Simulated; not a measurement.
# Atoms in NbCu₃Te₄

NbCu₃Te₄, cubic, space group P4̄3m (No. 215), with a = 6.010 Å. The picture shows the structure after relaxing cell and atoms with PBE.

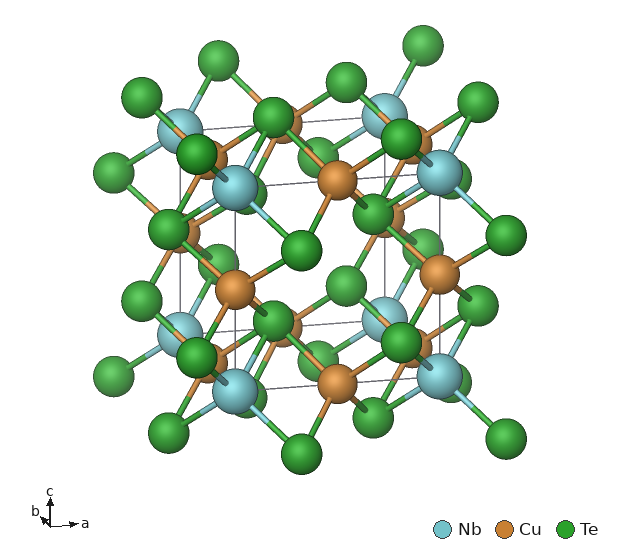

The frame is the conventional cell. Atoms beyond the cell are drawn where they complete the neighbours of those inside.

## Questions

1. How many Te atoms surround each Nb, and how are they arranged?
2. By how many Te atoms is Cu surrounded, and in which shape?
3. And seen from Te: to which atoms is it bound?

## Answers

1. Four Te, at the corners of a regular tetrahedron, 2.67 Å away.
2. Four Te, at the corners of a tetrahedron, 2.62 Å away.
3. To three Cu and one Nb.

The structure is taken as given: this run doesn't tell whether it is the form that the compound takes at room conditions.

The run (cell relaxation, PBE, NbCu3Te4, 8 atoms, k-mesh 5×5×5, cutoff 420 eV) took 20 s on 1 thread of AMD EPYC 9R45 (Zen 5), shared host.
